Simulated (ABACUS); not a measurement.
# Run report: H, density-of-states run

The run: density-of-states run of H (P-1, 1 atom in the cell). Method and program: Kohn-Sham DFT of a periodic cell, TASK with D2, PseudoDojo NC SR 0.5 PBE stringent, spin-polarised (ABACUS 3.10.1).

The structure derives from a Materials Project entry. It belongs to a series of runs on one base structure; here: density of states on the converged density.

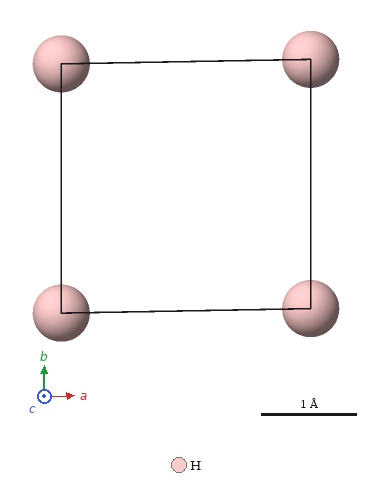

*The structure as given in the input (ball-and-stick view of the cell of the calculation, along the c axis; atoms are numbered from 1 in the order of the input).*

### Input
```
INPUT_PARAMETERS
suffix              H
calculation         nscf
basis_type          lcao
pseudo_dir          ./
orbital_dir         ./
symmetry            1
dft_functional      MGGA_X_TASK+LDA_C_PW
ecutwfc             100.0
pseudo_rcut         10
nspin               2
nbands              5
ks_solver           genelpa
smearing_method     gauss
smearing_sigma      0.00734986
scf_thr             1e-07
scf_nmax            100
mixing_type         broyden
mixing_beta         0.4
mixing_tau          1
vdw_method          d2
nupdown             0.5
init_chg            file
out_dos             2
dos_sigma           0.05
dos_edelta_ev       0.02
```

### File STRU
```
ATOMIC_SPECIES
H 1.0080 H.upf

NUMERICAL_ORBITAL
H_confined-atom_6au_2s1p.orb

LATTICE_CONSTANT
1.8897261246

LATTICE_VECTORS
2.6261361300 0.0233965600 0.0142213400
0.0233965600 2.6245412300 -0.0394871800
0.0052625800 -0.0146121400 0.9984772900

ATOMIC_POSITIONS
Cartesian

H
0.0
1
0.0026312900 -0.0073060700 0.4992386450 1 1 1 mag 0.5
```

### File KPT
```
K_POINTS
0
Gamma
6 6 15 0 0 0
```

Launch command:
```bash
OMP_NUM_THREADS=1 mpirun -np 4 abacus > log
```

### Output
```
ABACUS v3.10.1

               Atomic-orbital Based Ab-initio Computation at UStc

 ------------------------------------------------------------------------------------

 READING GENERAL INFORMATION
                           global_out_dir = OUT.H/
                           global_in_card = INPUT
                               pseudo_dir = ./
                              orbital_dir = ./
                                    DSIZE = 4
                                    GSIZE = 1

 READING UNITCELL INFORMATION
                                    ntype = 1
                  lattice constant (Bohr) = 1.88973
              lattice constant (Angstrom) = 1

 READING ATOM TYPE 1
                               atom label = H
                      L=0, number of zeta = 2
                      L=1, number of zeta = 1
             number of atom for this type = 1
               magnetization of element 1 = 0.5

                        TOTAL ATOM NUMBER = 1
CARTESIAN COORDINATES ( UNIT =       1.889726124600 Bohr ).
    atom                   x                   y                   z     mag                  vx                  vy                  vz
tauc_H1            0.0026312900       -0.0073060700        0.4992386450  0.5000        0.0000000000        0.0000000000        0.0000000000

                          Volume (Bohr^3) = 46.4261
                             Volume (A^3) = 6.87963

 Lattice vectors: (Cartesian coordinate: in unit of a_0)
             +2.62614          +0.0233966          +0.0142213
           +0.0233966            +2.62454          -0.0394872
          +0.00526258          -0.0146121           +0.998477
 Reciprocal vectors: (Cartesian coordinate: in unit of 2 pi/a_0)
            +0.380829         -0.00342587         -0.00205734
          -0.00342587           +0.381134         +0.00559573
          -0.00555965          +0.0151216            +1.00178
 The esolver type has been set to : ksdft_lcao

                PAO radial cut off (Bohr) = 10

 Read in pseudopotential file is H.upf
                     pseudopotential type = NC
          exchange-correlation functional = PBE
                 nonlocal core correction = 0
                        valence electrons = 1
                                     lmax = 1
                           number of zeta = 1
                     number of projectors = 3
                           L of projector = 0
                           L of projector = 0
                           L of projector = 1
 XC functional updated to : MGGA_X_TASK+LDA_C_PW
          exchange-correlation functional = MGGA_X_TASK+LDA_C_PW
     initial pseudo atomic orbital number = 1

 SETUP THE ELECTRONS NUMBER
             electron number of element H = 1
       total electron number of element H = 1
            AUTOSET number of electrons:  = 1
                           occupied bands = 1
                                   NLOCAL = 5
                                   NBANDS = 5
                                   NBANDS = 5
                                   NLOCAL = 5

 SETUP THE PLANE WAVE BASIS
 energy cutoff for charge/potential (unit:Ry) = 400
            fft grid for charge/potential = [ 32, 32, 15 ]
                        fft grid division = [ 4, 4, 5 ]
        big fft grid for charge/potential = [ 8, 8, 3 ]
                                     nbxx = 64
                                     nrxx = 5120

 SETUP PLANE WAVES FOR CHARGE/POTENTIAL
                    number of plane waves = 6221
                         number of sticks = 785

 PARALLEL PW FOR CHARGE/POTENTIAL
     PROC   COLUMNS(POT)             PW
        1            196           1555
        2            196           1555
        3            197           1556
        4            196           1555
 --------------- sum -------------------
        4            785           6221
                            number of |g| = 1365
                                  max |g| = 36.1373
                                  min |g| = 0

----------- Double Check Mixing Parameters Begin ------------
mixing_type: broyden
mixing_beta: 0.4
mixing_gg0: 1
mixing_gg0_min: 0.1
mixing_beta_mag: 1.6
mixing_gg0_mag: 0
mixing_ndim: 8
----------- Double Check Mixing Parameters End ------------

 LATTICE VECTORS: (CARTESIAN COORDINATE: IN UNIT OF A0)
             +2.62614          +0.0233966          +0.0142213
           +0.0233966            +2.62454          -0.0394872
          +0.00526258          -0.0146121           +0.998477
                       right hand lattice = 1
                                   NORM_A = 2.62628
                                   NORM_B = 2.62494
                                   NORM_C = 0.998598
                           ALPHA (DEGREE) = 91.6976
                           BETA  (DEGREE) = 89.3953
                           GAMMA (DEGREE) = 88.9836

 The lattice vectors have been changed (STRU_SIMPLE.cif)

(for optimal symmetric configuration:)
                             BRAVAIS TYPE = 14
                     BRAVAIS LATTICE NAME = 14. Triclinic cell
                                    ibrav = 14
                                    IBRAV = 14
                                  BRAVAIS = TRICLINIC CELL
                       LATTICE CONSTANT A = 2.79985
                                B/A RATIO = 2.11205
                                C/A RATIO = 0.356661
                               COS(ALPHA) = 0.00377602
                                COS(BETA) = 0.346761
                               COS(GAMMA) = 0.841907
Original cell was already a primitive cell.
                        ROTATION MATRICES = 2
              PURE POINT GROUP OPERATIONS = 2
                   SPACE GROUP OPERATIONS = 2
                                       C2 = 0
                                       C3 = 0
                                       C4 = 0
                                       C6 = 0
                                       S1 = 0
                                       S3 = 0
                                       S4 = 0
                                       S6 = 0
                              POINT GROUP = S_2
                                       C2 = 0
                                       C3 = 0
                                       C4 = 0
                                       C6 = 0
                                       S1 = 0
                                       S3 = 0
                                       S4 = 0
                                       S6 = 0
               POINT GROUP IN SPACE GROUP = S_2

 SETUP K-POINTS
                                    nspin = 2
                   Input type of k points = Monkhorst-Pack(Gamma)
                                   nkstot = 540
                       right hand lattice = 1
(for reciprocal lattice: )
                             BRAVAIS TYPE = 14
                     BRAVAIS LATTICE NAME = 14. Triclinic cell
                                    ibrav = 14
                       right hand lattice = 1
(for k-lattice: )
                             BRAVAIS TYPE = 14
                     BRAVAIS LATTICE NAME = 14. Triclinic cell
                                    ibrav = 14
                       right hand lattice = 1
                        ROTATION MATRICES = 2
                               nkstot_ibz = 272
K-POINTS REDUCTION ACCORDING TO SYMMETRY
     IBZ    DIRECT_X    DIRECT_Y    DIRECT_Z  WEIGHT  ibz2bz
       1  0.00000000  0.00000000  0.00000000  0.0019       0
       2  0.16666667  0.00000000  0.00000000  0.0037       1
       3  0.33333333  0.00000000  0.00000000  0.0037       2
       4  0.50000000  0.00000000  0.00000000  0.0019       3
       5  0.00000000  0.16666667  0.00000000  0.0037       6
       6  0.16666667  0.16666667  0.00000000  0.0037       7
       7  0.33333333  0.16666667  0.00000000  0.0037       8
       8  0.50000000  0.16666667  0.00000000  0.0037       9
       9  0.33333333 -0.16666667  0.00000000  0.0037      10
      10 -0.16666667  0.16666667  0.00000000  0.0037      11
      11  0.00000000  0.33333333  0.00000000  0.0037      12
      12  0.16666667  0.33333333  0.00000000  0.0037      13
      13  0.33333333  0.33333333  0.00000000  0.0037      14
      14  0.50000000  0.33333333  0.00000000  0.0037      15
      15 -0.33333333  0.33333333  0.00000000  0.0037      16
      16 -0.16666667  0.33333333  0.00000000  0.0037      17
      17  0.00000000  0.50000000  0.00000000  0.0019      18
      18  0.16666667  0.50000000  0.00000000  0.0037      19
      19  0.33333333  0.50000000  0.00000000  0.0037      20
      20  0.50000000  0.50000000  0.00000000  0.0019      21
      21  0.00000000  0.00000000  0.06666667  0.0037      36
      22  0.16666667  0.00000000  0.06666667  0.0037      37
      23  0.33333333  0.00000000  0.06666667  0.0037      38
      24  0.50000000  0.00000000  0.06666667  0.0037      39
      25  0.33333333  0.00000000 -0.06666667  0.0037      40
      26  0.16666667  0.00000000 -0.06666667  0.0037      41
      27  0.00000000  0.16666667  0.06666667  0.0037      42
      28  0.16666667  0.16666667  0.06666667  0.0037      43
      29  0.33333333  0.16666667  0.06666667  0.0037      44
      30  0.50000000  0.16666667  0.06666667  0.0037      45
[... 242 further k points ...]

                               nkstot now = 272
[... K-POINTS DIRECT COORDINATES: 272 rows ...]

           k-point number in this process = 272
       minimum distributed K point number = 272
[... stars of the k points ...]
                             nks(nspin=2) = 544
                          nkstot(nspin=2) = 544

[... K-POINTS CARTESIAN COORDINATES: 544 rows ...]

[... K-POINTS DIRECT COORDINATES: 544 rows ...]

 SETUP PLANE WAVES FOR WAVE FUNCTIONS
     energy cutoff for wavefunc (unit:Ry) = 100
              fft grid for wave functions = [ 32, 32, 15 ]
                    number of plane waves = 1291
                         number of sticks = 277

 PARALLEL PW FOR WAVE FUNCTIONS
     PROC   COLUMNS(POT)             PW
        1             69            323
        2             69            323
        3             70            323
        4             69            322
 --------------- sum -------------------
        4            277           1291

 SET NONLOCAL PSEUDOPOTENTIAL PROJECTORS
 max number of nonlocal projetors among all species is 3

 -------------------------------------------
 NONSELF-CONSISTENT
 -------------------------------------------

 SETUP SEARCHING RADIUS FOR PROGRAM TO SEARCH ADJACENT ATOMS
                  longest orb rcut (Bohr) = 6
   longest nonlocal projector rcut (Bohr) = 1.02
                     search radius (Bohr) = 14
              searching radius is (Bohr)) = 14
         searching radius unit is (Bohr)) = 1.89
                         PeriodicBoundary = 1
                        Radius(unit:lat0) = 7.43
                                   glayer = [ 4, 4, 9 ]
                             glayer_minus = [ 3, 3, 8 ]

Find the coordinate range of the input atom(unit:lat0).
                                  min_tau = [ -7.99, -8.07, -7.65 ]
                                  max_tau = [ 7.99, 8.05, 8.65 ]
                                BoxNumber = [ 7, 7, 17 ]

 SETUP EXTENDED REAL SPACE GRID FOR GRID INTEGRATION
                          real space grid = [ 32, 32, 15 ]
                 big cell numbers in grid = [ 8, 8, 3 ]
             meshcell numbers in big cell = [ 4, 4, 5 ]
                        extended fft grid = [ 10, 10, 10 ]
                dimension of extened grid = [ 29, 29, 24 ]
                            UnitCellTotal = 225
              Atom number in sub-FFT-grid = 1
    Local orbitals number in sub-FFT-grid = 5
                                ParaV.nnr = 1611
                                 init_chg = file
 try to read charge from file
 Read in the charge density: OUT.H//H-CHARGE-DENSITY.restart
 try to read kinetic energy density from file
 Read in the kinetic energy density: OUT.H//H-TAU-DENSITY.restart

 LCAO ALGORITHM --------------- ION=   1  ELEC=   1--------------------------------
[... levels at 544 k points of this process ...]

          total magnetism (Bohr mag/cell) = 0.500000
       absolute magnetism (Bohr mag/cell) = 0.500000

 Density error is 2.57955567229e-16
----------------------------------------------------------
     Energy           Rydberg                 eV
----------------------------------------------------------
 E_KohnSham     -0.9367221873        -12.7447591908
 E_KS(sigma->0) -0.9366903244        -12.7443256736
 E_Harris       -0.9367221873        -12.7447591908
 E_band         -0.4548049307        -6.1879385357
 E_one_elec     -0.0879739282        -1.1969466989
 E_Hartree      0.2522258561         3.4317088260
 E_xc           -0.6105938861        -8.3075560146
 E_Ewald        -0.4876333912        -6.6345926560
 E_entropy(-TS) -0.0000637258        -0.0008670345
 E_descf        0.0000000000         0.0000000000
 E_vdwD2        -0.0026831121        -0.0365056128
 E_exx          0.0000000000         0.0000000000
 E_Fermi_up     0.4861769545         6.6147768172
 E_Fermi_dw     -0.4713421153        -6.4129384761
----------------------------------------------------------

 charge density convergence is achieved
 final etot is -12.744759191 eV
 EFERMI = 0.0000000000 eV

 STATE ENERGY(eV) AND OCCUPATIONS    NSPIN == 2
SPIN UP :
 1/272 kpoint (Cartesian) = 0.0000 0.0000 0.0000 (185 pws)
       1       -14.9207     0.00185185
       2        13.6920        0.00000
       3        17.3195        0.00000
       4        17.5460        0.00000
       5        178.602        0.00000

 2/272 kpoint (Cartesian) = 0.063472 -0.00057098 -0.00034289 (186 pws)
       1       -14.5693     0.00370370
       2        9.76816        0.00000
       3        17.9952        0.00000
       4        19.6415        0.00000
       5        178.487        0.00000

 3/272 kpoint (Cartesian) = 0.12694 -0.0011420 -0.00068578 (186 pws)
       1       -13.7629     0.00370370
       2        5.40976     0.00370370
       3        19.5192        0.00000
       4        21.4348        0.00000
       5        178.213        0.00000

 4/272 kpoint (Cartesian) = 0.19041 -0.0017129 -0.0010287 (186 pws)
       1       -13.2937     0.00185185
       2        3.70189     0.00185185
       3        20.4819        0.00000
       4        22.7308        0.00000
       5        178.052        0.00000

 5/272 kpoint (Cartesian) = -0.00057098 0.063522 0.00093262 (185 pws)
       1       -14.5780     0.00370370
       2        9.90561        0.00000
       3        18.1159        0.00000
       4        19.3484        0.00000
       5        178.502        0.00000

 6/272 kpoint (Cartesian) = 0.062901 0.062951 0.00058973 (187 pws)
       1       -14.2433     0.00370370
       2        9.54102        0.00000
       3        13.3553        0.00000
       4        25.0234        0.00000
       5        178.394        0.00000

[... levels at 538 further k points ...]

 --------------------------------------------
 !FINAL_ETOT_IS -12.74475919082305 eV
 --------------------------------------------

 OUTPUT DOS FILE IN: OUT.H/DOS1
                    min state energy (eV) = -15.99960691947136
                    max state energy (eV) = 201.9369272189012
               delta energy interval (eV) = 0.02000000000000000
                          number of bands = 5
                        sum up the states = 5.000000000000030

 OUTPUT DOS FILE IN: OUT.H/DOS2
                    min state energy (eV) = -15.99960691947136
                    max state energy (eV) = 201.9369272189012
               delta energy interval (eV) = 0.02000000000000000
                          number of bands = 5
                        sum up the states = 5.000000000000029
 Fermi energy (spin = 1) is 0.4861769544793825 Rydberg
 Fermi energy (spin = 2) is -0.4713421153477076 Rydberg
```

### Standard output
```
ABACUS v3.10.1

               Atomic-orbital Based Ab-initio Computation at UStc

 dft_functional readin is: MGGA_X_TASK+LDA_C_PW
 dft_functional in pseudopot file is: PBE
 Please make sure this is what you need
 UNIFORM GRID DIM        : 32 * 32 * 15
 UNIFORM GRID DIM(BIG)   : 8 * 8 * 3
func,idMGGA_X_TASK 707
func,idLDA_C_PW 12
 ---------------------------------------------------------
 ---------------------------------------------------------
 SPIN    KPOINTS         PROCESSORS  THREADS     NBASE
 2       544             4           4           5
 ---------------------------------------------------------
 Use Systematically Improvable Atomic bases
 ---------------------------------------------------------
 ELEMENT ORBITALS        NBASE       NATOM       XC
 H       2s1p-6au        5           1
 ---------------------------------------------------------
 Initial plane wave basis and FFT box
 ---------------------------------------------------------
 -------------------------------------------
 NONSELF-CONSISTENT :
 -------------------------------------------
 START CHARGE      : file
 ITER      TMAG       AMAG        ETOT/eV          EDIFF/eV         DRHO         DKIN     TIME/s
 GE1      5.00e-01   5.00e-01  -1.27447592e+01   0.00000000e+00   2.5796e-16   2.6338e-16   0.72
```

### Results in brief

| quantity | value |
| --- | --- |
| outcome | converged |
| space group (tolerance 0.01 Å) | P-1 (2) |
| electrons treated | 1 |
| net moment of the cell (fixed by the input) | 0.50 μB |
| integrated absolute moment | 0.50 μB |
| hardware | 4 threads of AMD EPYC (Zen 3), 24 GiB of memory available, shared host |
| wall time | 8.5 s (CPU time 34 s) |
| peak memory | 0.36 GiB |

### Notes

Settings chosen away from the usual ones: density of states on the converged density. Points of doubt noted for this run: d2 scaling of pbe; home made orbitals.
